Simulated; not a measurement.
**BGeF (triplet): PBE, BLYP, r2SCAN, B97M-V, PBE0, B3LYP over vertical spin and charge gaps, def2-QZVPP**

Aim: run BGeF (triplet) with these functionals over vertical spin and charge gaps, and hold them against the top wave-function level at the same points.

The runs use an electronic-structure code, Gaussian basis; def2-QZVPP, all electrons in the functionals.

Plan: PBE, BLYP, r2SCAN, B97M-V, PBE0, B3LYP, at charge 0, triplet; charge 0, singlet; charge 0, quintet; charge 1, doublet; charge 1, quartet.

10 further runs of the same task are left out: 10 set aside as unsound or not needed.

### 1 The geometry

The geometry is a PBE0/def2-TZVP stationary point (not a proven minimum). No spin-orbit coupling is included. The filled d shell of Ge may be among the frozen orbitals whatever the setting's name suggests; the logs give the count.

3 atoms, charge 0, spin multiplicity 3.

Atoms are counted from 1 here; the program's logs count them from 0.

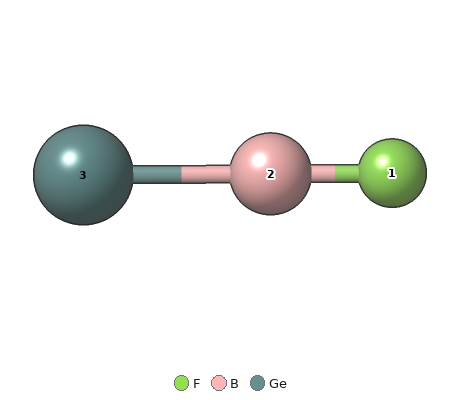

The geometry (fluorine green, boron pink, germanium teal); atoms are numbered from 1 in the order of the file.

No dispersion term is added; B97M-V holds VV10 nonlocal correlation. B3LYP takes the VWN-RPA correlation.

The geometry shown and the zero of energy belong to the point charge 0, triplet. The yardstick, RCCSD(T), and other wave-function levels (R restricted, U unrestricted, valence and pair active spaces) come from earlier runs.

### 2 PBE, charge 0, triplet

The input, in.yaml:

```yaml
crystal:
  periodic: [false, false, false]
  atoms:
    - {symbol: F, position_ang: [0.000000, 0.000000, -1.510700]}
    - {symbol: B, position_ang: [0.000000, 0.000000, -0.230200]}
    - {symbol: Ge, position_ang: [0.000000, 0.000000, 1.740900]}
basis:
  gaussian: {orbitals: "def2-QZVPP.json"}
magnetization: {spin_polarized: true, initial_magnetization: 2}
hamiltonian: {xc: {name: PBE}}
output: {orbitals: {seedname: orbitals}}
```

On the command line:

```console
dft run in.yaml --threads 1 --pin off --events-out ev --progress --plain --max-ram 2393MiB
```

The log of the run, shortened:

```text
Functional definition: PBE
  name "PBE"
  cite "Perdew, Burke & Ernzerhof, Phys. Rev. Lett. 77, 3865 (1996) doi:10.1103/PhysRevLett.77.3865"
  parent pbe
[...]
881 factors; their error is unknown
[...]
mean field -59901.18943370 eV, -2201.3281092041 hartree, gradient 2.4e-5 eV, S^2 2.005254; 0 other end points of the search recorded, 0 dependent functions left out
reference -59901.18947219 eV, -2201.3281106186 hartree; 24, 22 occupied and 179, 181 virtual orbitals, 881 factors
Total energy: -59901.18947219 eV, -2201.3281106186 hartree
```

Run time: 7 s. Hardware: 1 thread of Arm Neoverse V1, shared host.

From the report: ⟨S²⟩ of the determinant 2.005 (pure triplet: 2.00).

### 3 PBE, charge 0, singlet

in.yaml, as its differences from that of step 2:

```diff
@@ -8,3 +8,3 @@
   gaussian: {orbitals: "def2-QZVPP.json"}
-magnetization: {spin_polarized: true, initial_magnetization: 2}
+magnetization: {spin_polarized: true, initial_magnetization: 0}
 hamiltonian: {xc: {name: PBE}}
```

Same command.

The log of the run, shortened:

```text
Functional definition: PBE
  name "PBE"
  cite "Perdew, Burke & Ernzerhof, Phys. Rev. Lett. 77, 3865 (1996) doi:10.1103/PhysRevLett.77.3865"
  parent pbe
[...]
881 factors; their error is unknown
[...]
mean field -59900.98458370 eV, -2201.3205811053 hartree, gradient 2.3e-5 eV, S^2 1.005682; 7 other end points of the search recorded, 0 dependent functions left out
reference -59900.98462016 eV, -2201.3205824453 hartree; 23, 23 occupied and 180, 180 virtual orbitals, 881 factors
Total energy: -59900.98462016 eV, -2201.3205824453 hartree
```

Wall time 33 s (1 thread of Arm Neoverse V1, shared host); peak memory 0.45 GiB.

From the report: ⟨S²⟩ of the determinant 1.006 (pure singlet: 0.00). The determinant is far from a pure spin state, so its energy mixes those of several spin states (harmless only where they are near-degenerate, as at dissociation).

From charge 0, triplet: +19.8 kJ/mol.

### 4 PBE, charge 0, quintet

in.yaml, as its differences from that of step 3:

```diff
@@ -8,3 +8,3 @@
   gaussian: {orbitals: "def2-QZVPP.json"}
-magnetization: {spin_polarized: true, initial_magnetization: 0}
+magnetization: {spin_polarized: true, initial_magnetization: 4}
 hamiltonian: {xc: {name: PBE}}
```

The command is unchanged.

The log of the run, shortened:

```text
Functional definition: PBE
  name "PBE"
  cite "Perdew, Burke & Ernzerhof, Phys. Rev. Lett. 77, 3865 (1996) doi:10.1103/PhysRevLett.77.3865"
  parent pbe
[...]
881 factors; their error is unknown
[...]
mean field -59896.56118019 eV, -2201.1580240248 hartree, gradient 1.6e-5 eV, S^2 6.004887; 4 other end points of the search recorded, 0 dependent functions left out
reference -59896.56122260 eV, -2201.1580255833 hartree; 25, 21 occupied and 178, 182 virtual orbitals, 881 factors
Total energy: -59896.56122260 eV, -2201.1580255833 hartree
```

It took 22 s on 1 thread of Arm Neoverse V1, shared host; peak memory 0.39 GiB.

From the report: ⟨S²⟩ of the determinant 6.005 (pure quintet: 6.00).

From charge 0, triplet: +446.6 kJ/mol.

### 5 PBE, charge 1, doublet

in.yaml, as its differences from that of step 4:

```diff
@@ -8,3 +8,4 @@
   gaussian: {orbitals: "def2-QZVPP.json"}
-magnetization: {spin_polarized: true, initial_magnetization: 4}
+total_charge: 1
+magnetization: {spin_polarized: true, initial_magnetization: 1}
 hamiltonian: {xc: {name: PBE}}
```

Same command.

The log of the run, shortened:

```text
Functional definition: PBE
  name "PBE"
  cite "Perdew, Burke & Ernzerhof, Phys. Rev. Lett. 77, 3865 (1996) doi:10.1103/PhysRevLett.77.3865"
  parent pbe
[...]
881 factors; their error is unknown
[...]
mean field -59892.86330455 eV, -2201.0221296015 hartree, gradient 2.7e-5 eV, S^2 0.752794; 2 other end points of the search recorded, 0 dependent functions left out
reference -59892.86334237 eV, -2201.0221309914 hartree; 23, 22 occupied and 180, 181 virtual orbitals, 881 factors
Total energy: -59892.86334237 eV, -2201.0221309914 hartree
```

Wall time 12 s (1 thread of Arm Neoverse V1, shared host); peak memory 0.39 GiB.

From the report: ⟨S²⟩ of the determinant 0.753 (pure doublet: 0.75).

From charge 0, triplet: +803.3 kJ/mol.

### 6 PBE, charge 1, quartet

in.yaml, as its differences from that of step 5:

```diff
@@ -9,3 +9,3 @@
 total_charge: 1
-magnetization: {spin_polarized: true, initial_magnetization: 1}
+magnetization: {spin_polarized: true, initial_magnetization: 3}
 hamiltonian: {xc: {name: PBE}}
```

Launched as before.

The log of the run, shortened:

```text
Functional definition: PBE
  name "PBE"
  cite "Perdew, Burke & Ernzerhof, Phys. Rev. Lett. 77, 3865 (1996) doi:10.1103/PhysRevLett.77.3865"
  parent pbe
[...]
881 factors; their error is unknown
[...]
mean field -59891.25125939 eV, -2200.9628880343 hartree, gradient 7.2e-5 eV, S^2 3.753644; 0 other end points of the search recorded, 0 dependent functions left out
reference -59891.25130126 eV, -2200.9628895731 hartree; 24, 21 occupied and 179, 182 virtual orbitals, 881 factors
Total energy: -59891.25130126 eV, -2200.9628895731 hartree
```

Run time: 7 s. Hardware: 1 thread of Arm Neoverse V1, shared host.

From the report: ⟨S²⟩ of the determinant 3.754 (pure quartet: 3.75).

From charge 0, triplet: +958.9 kJ/mol.

### 7 BLYP, charge 0, triplet

in.yaml, as its differences from that of step 6:

```diff
@@ -8,5 +8,3 @@
   gaussian: {orbitals: "def2-QZVPP.json"}
-total_charge: 1
-magnetization: {spin_polarized: true, initial_magnetization: 3}
-hamiltonian: {xc: {name: PBE}}
-output: {orbitals: {seedname: orbitals}}
+magnetization: {spin_polarized: true, initial_magnetization: 2}
+hamiltonian: {xc: {name: BLYP}}
```

Launched as before.

The log of the run, shortened:

```text
Functional definition: BLYP
  name "BLYP"
  cite "Becke, Phys. Rev. A 38, 3098 (1988) doi:10.1103/PhysRevA.38.3098"
  cite "Lee, Yang & Parr, Phys. Rev. B 37, 785 (1988) doi:10.1103/PhysRevB.37.785"
[...]
881 factors; their error is unknown
[...]
mean field -59914.72873925 eV, -2201.8256695058 hartree, gradient 2.8e-5 eV, S^2 2.003473; 0 other end points of the search recorded, 0 dependent functions left out
reference -59914.72900273 eV, -2201.8256791886 hartree; 24, 22 occupied and 179, 181 virtual orbitals, 881 factors
Total energy: -59914.72900273 eV, -2201.8256791886 hartree
```

Wall time 9 s (1 thread of Arm Neoverse V1, shared host).

From the report: ⟨S²⟩ of the determinant 2.003 (pure triplet: 2.00).

### 8 BLYP, charge 0, singlet

in.yaml, as its differences from that of step 7:

```diff
@@ -8,3 +8,3 @@
   gaussian: {orbitals: "def2-QZVPP.json"}
-magnetization: {spin_polarized: true, initial_magnetization: 2}
+magnetization: {spin_polarized: true, initial_magnetization: 0}
 hamiltonian: {xc: {name: BLYP}}
```

Same command.

The log of the run, shortened:

```text
Functional definition: BLYP
  name "BLYP"
  cite "Becke, Phys. Rev. A 38, 3098 (1988) doi:10.1103/PhysRevA.38.3098"
  cite "Lee, Yang & Parr, Phys. Rev. B 37, 785 (1988) doi:10.1103/PhysRevB.37.785"
[...]
881 factors; their error is unknown
[...]
mean field -59914.58827736 eV, -2201.8205076265 hartree, gradient 2.4e-5 eV, S^2 1.003877; 7 other end points of the search recorded, 0 dependent functions left out
reference -59914.58853899 eV, -2201.8205172411 hartree; 23, 23 occupied and 180, 180 virtual orbitals, 881 factors
Total energy: -59914.58853899 eV, -2201.8205172411 hartree
```

Run time: 33 s. Hardware: 1 thread of Arm Neoverse V1, shared host; peak memory 0.45 GiB.

From the report: ⟨S²⟩ of the determinant 1.004 (pure singlet: 0.00). The determinant is far from a pure spin state, so its energy mixes those of several spin states (harmless only where they are near-degenerate, as at dissociation).

From charge 0, triplet: +13.6 kJ/mol.

### 9 BLYP, charge 0, quintet

in.yaml, as its differences from that of step 8:

```diff
@@ -8,3 +8,3 @@
   gaussian: {orbitals: "def2-QZVPP.json"}
-magnetization: {spin_polarized: true, initial_magnetization: 0}
+magnetization: {spin_polarized: true, initial_magnetization: 4}
 hamiltonian: {xc: {name: BLYP}}
```

Same command.

The log of the run, shortened:

```text
Functional definition: BLYP
  name "BLYP"
  cite "Becke, Phys. Rev. A 38, 3098 (1988) doi:10.1103/PhysRevA.38.3098"
  cite "Lee, Yang & Parr, Phys. Rev. B 37, 785 (1988) doi:10.1103/PhysRevB.37.785"
[...]
881 factors; their error is unknown
[...]
mean field -59909.83950278 eV, -2201.6459933793 hartree, gradient 1.4e-5 eV, S^2 6.003572; 4 other end points of the search recorded, 0 dependent functions left out
reference -59909.83977258 eV, -2201.6460032946 hartree; 25, 21 occupied and 178, 182 virtual orbitals, 881 factors
Total energy: -59909.83977258 eV, -2201.6460032946 hartree
```

It took 24 s on 1 thread of Arm Neoverse V1, shared host; peak memory 0.39 GiB.

From the report: ⟨S²⟩ of the determinant 6.004 (pure quintet: 6.00).

From charge 0, triplet: +471.7 kJ/mol.

### 10 BLYP, charge 1, doublet

in.yaml, as its differences from that of step 9:

```diff
@@ -8,3 +8,4 @@
   gaussian: {orbitals: "def2-QZVPP.json"}
-magnetization: {spin_polarized: true, initial_magnetization: 4}
+total_charge: 1
+magnetization: {spin_polarized: true, initial_magnetization: 1}
 hamiltonian: {xc: {name: BLYP}}
```

Same command.

The log of the run, shortened:

```text
Functional definition: BLYP
  name "BLYP"
  cite "Becke, Phys. Rev. A 38, 3098 (1988) doi:10.1103/PhysRevA.38.3098"
  cite "Lee, Yang & Parr, Phys. Rev. B 37, 785 (1988) doi:10.1103/PhysRevB.37.785"
[...]
881 factors; their error is unknown
[...]
mean field -59906.64183246 eV, -2201.5284811627 hartree, gradient 6.5e-5 eV, S^2 0.751934; 2 other end points of the search recorded, 0 dependent functions left out
reference -59906.64209939 eV, -2201.5284909720 hartree; 23, 22 occupied and 180, 181 virtual orbitals, 881 factors
Total energy: -59906.64209939 eV, -2201.5284909720 hartree
```

Wall time 13 s (1 thread of Arm Neoverse V1, shared host); peak memory 0.39 GiB.

From the report: ⟨S²⟩ of the determinant 0.752 (pure doublet: 0.75).

From charge 0, triplet: +780.3 kJ/mol.

### 11 BLYP, charge 1, quartet

in.yaml, as its differences from that of step 10:

```diff
@@ -9,3 +9,3 @@
 total_charge: 1
-magnetization: {spin_polarized: true, initial_magnetization: 1}
+magnetization: {spin_polarized: true, initial_magnetization: 3}
 hamiltonian: {xc: {name: BLYP}}
```

Launched as before.

The log of the run, shortened:

```text
Functional definition: BLYP
  name "BLYP"
  cite "Becke, Phys. Rev. A 38, 3098 (1988) doi:10.1103/PhysRevA.38.3098"
  cite "Lee, Yang & Parr, Phys. Rev. B 37, 785 (1988) doi:10.1103/PhysRevB.37.785"
[...]
881 factors; their error is unknown
[...]
mean field -59904.76130314 eV, -2201.4593729848 hartree, gradient 5.4e-5 eV, S^2 3.752592; 0 other end points of the search recorded, 0 dependent functions left out
reference -59904.76157431 eV, -2201.4593829500 hartree; 24, 21 occupied and 179, 182 virtual orbitals, 881 factors
Total energy: -59904.76157431 eV, -2201.4593829500 hartree
```

Wall time 8.5 s (1 thread of Arm Neoverse V1, shared host).

From the report: ⟨S²⟩ of the determinant 3.753 (pure quartet: 3.75).

From charge 0, triplet: +961.7 kJ/mol.

### 12 r2SCAN, charge 0, triplet

in.yaml, as its differences from that of step 11:

```diff
@@ -8,4 +8,3 @@
   gaussian: {orbitals: "def2-QZVPP.json"}
-total_charge: 1
-magnetization: {spin_polarized: true, initial_magnetization: 3}
-hamiltonian: {xc: {name: BLYP}}
+magnetization: {spin_polarized: true, initial_magnetization: 2}
+hamiltonian: {xc: {name: r2SCAN}}
```

Same command.

The log of the run, shortened:

```text
Functional definition: r2SCAN
  name "r2SCAN"
  cite "Furness, Kaplan, Ning, Perdew & Sun, J. Phys. Chem. Lett. 11, 8208 (2020) doi:10.1021/acs.jpclett.0c02405"
  cite "Furness, Kaplan, Ning, Perdew & Sun, J. Phys. Chem. Lett. 11, 9248 (2020) doi:10.1021/acs.jpclett.0c03077"
  parent r2scan
[...]
881 factors; their error is unknown
[...]
mean field -59911.41040402 eV, -2201.7037229353 hartree, gradient 2.3e-5 eV, S^2 2.011682; 0 other end points of the search recorded, 0 dependent functions left out
reference -59911.41041976 eV, -2201.7037235136 hartree; 24, 22 occupied and 179, 181 virtual orbitals, 881 factors
Total energy: -59911.41041976 eV, -2201.7037235136 hartree
```

It took 16 s on 1 thread of Arm Neoverse V1, shared host; peak memory 0.27 GiB.

From the report: ⟨S²⟩ of the determinant 2.012 (pure triplet: 2.00).

### 13 r2SCAN, charge 0, singlet

in.yaml, as its differences from that of step 12:

```diff
@@ -8,3 +8,3 @@
   gaussian: {orbitals: "def2-QZVPP.json"}
-magnetization: {spin_polarized: true, initial_magnetization: 2}
+magnetization: {spin_polarized: true, initial_magnetization: 0}
 hamiltonian: {xc: {name: r2SCAN}}
```

Launched as before.

The log of the run, shortened:

```text
Functional definition: r2SCAN
  name "r2SCAN"
  cite "Furness, Kaplan, Ning, Perdew & Sun, J. Phys. Chem. Lett. 11, 8208 (2020) doi:10.1021/acs.jpclett.0c02405"
  cite "Furness, Kaplan, Ning, Perdew & Sun, J. Phys. Chem. Lett. 11, 9248 (2020) doi:10.1021/acs.jpclett.0c03077"
  parent r2scan
[...]
881 factors; their error is unknown
[...]
mean field -59911.25730670 eV, -2201.6980967125 hartree, gradient 2.2e-5 eV, S^2 1.012648; 7 other end points of the search recorded, 0 dependent functions left out
reference -59911.25732246 eV, -2201.6980972916 hartree; 23, 23 occupied and 180, 180 virtual orbitals, 881 factors
Total energy: -59911.25732246 eV, -2201.6980972916 hartree
```

Wall time 90 s (1 thread of Arm Neoverse V1, shared host); peak memory 0.48 GiB.

From the report: ⟨S²⟩ of the determinant 1.013 (pure singlet: 0.00). The determinant is far from a pure spin state, so its energy mixes those of several spin states (harmless only where they are near-degenerate, as at dissociation).

From charge 0, triplet: +14.8 kJ/mol.

### 14 r2SCAN, charge 0, quintet

in.yaml, as its differences from that of step 13:

```diff
@@ -8,3 +8,3 @@
   gaussian: {orbitals: "def2-QZVPP.json"}
-magnetization: {spin_polarized: true, initial_magnetization: 0}
+magnetization: {spin_polarized: true, initial_magnetization: 4}
 hamiltonian: {xc: {name: r2SCAN}}
```

Launched as before.

The log of the run, shortened:

```text
Functional definition: r2SCAN
  name "r2SCAN"
  cite "Furness, Kaplan, Ning, Perdew & Sun, J. Phys. Chem. Lett. 11, 8208 (2020) doi:10.1021/acs.jpclett.0c02405"
  cite "Furness, Kaplan, Ning, Perdew & Sun, J. Phys. Chem. Lett. 11, 9248 (2020) doi:10.1021/acs.jpclett.0c03077"
  parent r2scan
[...]
881 factors; their error is unknown
[...]
mean field -59906.95911867 eV, -2201.5401412159 hartree, gradient 7.3e-5 eV, S^2 6.010561; 4 other end points of the search recorded, 0 dependent functions left out
reference -59906.95913632 eV, -2201.5401418644 hartree; 25, 21 occupied and 178, 182 virtual orbitals, 881 factors
Total energy: -59906.95913632 eV, -2201.5401418644 hartree
```

It took 47 s on 1 thread of Arm Neoverse V1, shared host; peak memory 0.44 GiB.

From the report: ⟨S²⟩ of the determinant 6.011 (pure quintet: 6.00).

From charge 0, triplet: +429.5 kJ/mol.

### 15 r2SCAN, charge 1, doublet

in.yaml, as its differences from that of step 14:

```diff
@@ -8,3 +8,4 @@
   gaussian: {orbitals: "def2-QZVPP.json"}
-magnetization: {spin_polarized: true, initial_magnetization: 4}
+total_charge: 1
+magnetization: {spin_polarized: true, initial_magnetization: 1}
 hamiltonian: {xc: {name: r2SCAN}}
```

Launched as before.

The log of the run, shortened:

```text
Functional definition: r2SCAN
  name "r2SCAN"
  cite "Furness, Kaplan, Ning, Perdew & Sun, J. Phys. Chem. Lett. 11, 8208 (2020) doi:10.1021/acs.jpclett.0c02405"
  cite "Furness, Kaplan, Ning, Perdew & Sun, J. Phys. Chem. Lett. 11, 9248 (2020) doi:10.1021/acs.jpclett.0c03077"
  parent r2scan
[...]
881 factors; their error is unknown
[...]
mean field -59902.92464068 eV, -2201.3918768841 hartree, gradient 1.2e-5 eV, S^2 0.756095; 2 other end points of the search recorded, 0 dependent functions left out
reference -59902.92465493 eV, -2201.3918774079 hartree; 23, 22 occupied and 180, 181 virtual orbitals, 881 factors
Total energy: -59902.92465493 eV, -2201.3918774079 hartree
```

It took 42 s on 1 thread of Arm Neoverse V1, shared host; peak memory 0.46 GiB.

From the report: ⟨S²⟩ of the determinant 0.756 (pure doublet: 0.75).

From charge 0, triplet: +818.8 kJ/mol.

### 16 r2SCAN, charge 1, quartet

in.yaml, as its differences from that of step 15:

```diff
@@ -9,3 +9,3 @@
 total_charge: 1
-magnetization: {spin_polarized: true, initial_magnetization: 1}
+magnetization: {spin_polarized: true, initial_magnetization: 3}
 hamiltonian: {xc: {name: r2SCAN}}
```

The command is unchanged.

The log of the run, shortened:

```text
Functional definition: r2SCAN
  name "r2SCAN"
  cite "Furness, Kaplan, Ning, Perdew & Sun, J. Phys. Chem. Lett. 11, 8208 (2020) doi:10.1021/acs.jpclett.0c02405"
  cite "Furness, Kaplan, Ning, Perdew & Sun, J. Phys. Chem. Lett. 11, 9248 (2020) doi:10.1021/acs.jpclett.0c03077"
  parent r2scan
[...]
881 factors; their error is unknown
[...]
mean field -59901.54267105 eV, -2201.3410904371 hartree, gradient 5.1e-5 eV, S^2 3.757264; 0 other end points of the search recorded, 0 dependent functions left out
reference -59901.54268636 eV, -2201.3410909997 hartree; 24, 21 occupied and 179, 182 virtual orbitals, 881 factors
Total energy: -59901.54268636 eV, -2201.3410909997 hartree
```

Run time: 19 s. Hardware: 1 thread of Arm Neoverse V1, shared host; peak memory 0.41 GiB.

From the report: ⟨S²⟩ of the determinant 3.757 (pure quartet: 3.75).

From charge 0, triplet: +952.1 kJ/mol.

### 17 B97M-V, charge 0, triplet

in.yaml, as its differences from that of step 16:

```diff
@@ -8,4 +8,3 @@
   gaussian: {orbitals: "def2-QZVPP.json"}
-total_charge: 1
-magnetization: {spin_polarized: true, initial_magnetization: 3}
-hamiltonian: {xc: {name: r2SCAN}}
+magnetization: {spin_polarized: true, initial_magnetization: 2}
+hamiltonian: {xc: {name: B97M-V}}
```

The command is unchanged.

The log of the run, shortened:

```text
Functional definition: B97M-V
  name "B97M-V"
  cite "Mardirossian & Head-Gordon, J. Chem. Phys. 142, 074111 (2015) doi:10.1063/1.4907719"
  cite "Becke, J. Chem. Phys. 107, 8554 (1997) doi:10.1063/1.475007"
  cite "Vydrov & Van Voorhis, J. Chem. Phys. 133, 244103 (2010) doi:10.1063/1.3521275"
  # Of w^i u^j: cxij and so on, Table III.
[...]
  gx(w, u) = cx00 + cx01*u + cx02*u^2 + (cx10 + cx11*u)*w
[...]
  gos(w, u) = cos00 + cos01*u + cos03*u^3 + cos10*w + cos32*w^3*u^2
[...]
      + integral(e_c_pw_mod_opposite_spin*gos(b97_w_opposite, b97_u_opposite)) + vv10(b, c)
881 factors; their error is unknown
[...]
mean field -59901.72399358 eV, -2201.3477539174 hartree, gradient 8.1e-5 eV, S^2 2.009147; 0 other end points of the search recorded, 0 dependent functions left out
reference -59901.72404859 eV, -2201.3477559389 hartree; 24, 22 occupied and 179, 181 virtual orbitals, 881 factors
Total energy: -59901.72404859 eV, -2201.3477559389 hartree
```

It took 25 s on 1 thread of Arm Neoverse V1, shared host; peak memory 0.33 GiB.

From the report: ⟨S²⟩ of the determinant 2.009 (pure triplet: 2.00).

### 18 B97M-V, charge 0, singlet

in.yaml, as its differences from that of step 17:

```diff
@@ -8,3 +8,3 @@
   gaussian: {orbitals: "def2-QZVPP.json"}
-magnetization: {spin_polarized: true, initial_magnetization: 2}
+magnetization: {spin_polarized: true, initial_magnetization: 0}
 hamiltonian: {xc: {name: B97M-V}}
```

Same command.

The log of the run, shortened:

```text
Functional definition: B97M-V
  name "B97M-V"
  cite "Mardirossian & Head-Gordon, J. Chem. Phys. 142, 074111 (2015) doi:10.1063/1.4907719"
  cite "Becke, J. Chem. Phys. 107, 8554 (1997) doi:10.1063/1.475007"
  cite "Vydrov & Van Voorhis, J. Chem. Phys. 133, 244103 (2010) doi:10.1063/1.3521275"
  # Of w^i u^j: cxij and so on, Table III.
[...]
  gx(w, u) = cx00 + cx01*u + cx02*u^2 + (cx10 + cx11*u)*w
[...]
  gos(w, u) = cos00 + cos01*u + cos03*u^3 + cos10*w + cos32*w^3*u^2
[...]
      + integral(e_c_pw_mod_opposite_spin*gos(b97_w_opposite, b97_u_opposite)) + vv10(b, c)
881 factors; their error is unknown
[...]
mean field -59901.49326224 eV, -2201.3392746968 hartree, gradient 2.6e-5 eV, S^2 1.006595; 7 other end points of the search recorded, 0 dependent functions left out
reference -59901.49331469 eV, -2201.3392766243 hartree; 23, 23 occupied and 180, 180 virtual orbitals, 881 factors
Total energy: -59901.49331469 eV, -2201.3392766243 hartree
```

Wall time 2.1 min (1 thread of Arm Neoverse V1, shared host); peak memory 0.57 GiB.

From the report: ⟨S²⟩ of the determinant 1.007 (pure singlet: 0.00). The determinant is far from a pure spin state, so its energy mixes those of several spin states (harmless only where they are near-degenerate, as at dissociation).

From charge 0, triplet: +22.3 kJ/mol.

(Continued in part 2 of 2.)
